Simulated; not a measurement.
# The crystal structure of Ti₃O

Ti₃O in the trigonal space group P3̄1c; a = 5.050 Å and c = 9.272 Å. The picture shows the structure after relaxing cell and atoms with LDA.

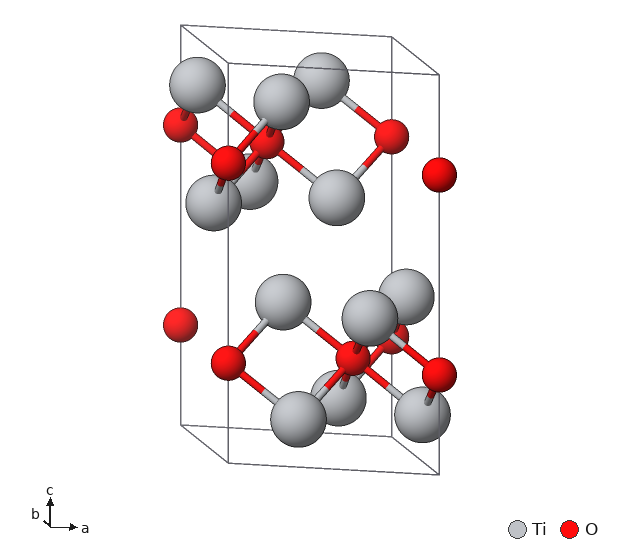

Thin lines mark the conventional cell.

## Questions

1. How many O atoms surround each Ti, and how far away?
2. And seen from O: to which atoms is it bound?
3. Which formula do these two numbers give?

## Answers

1. Two O, 2.06–2.07 Å away.
2. To six Ti.
3. Each Ti has 2 bonds to O and each O has 6 to Ti, so there are 2/6 O for each Ti: Ti₃O.

Cost of the run (cell relaxation, LDA, Ti3O, 16 atoms, k-mesh 9×9×4, cutoff 420 eV): 85 s of wall time on 4 threads of Arm Neoverse V2, shared host.
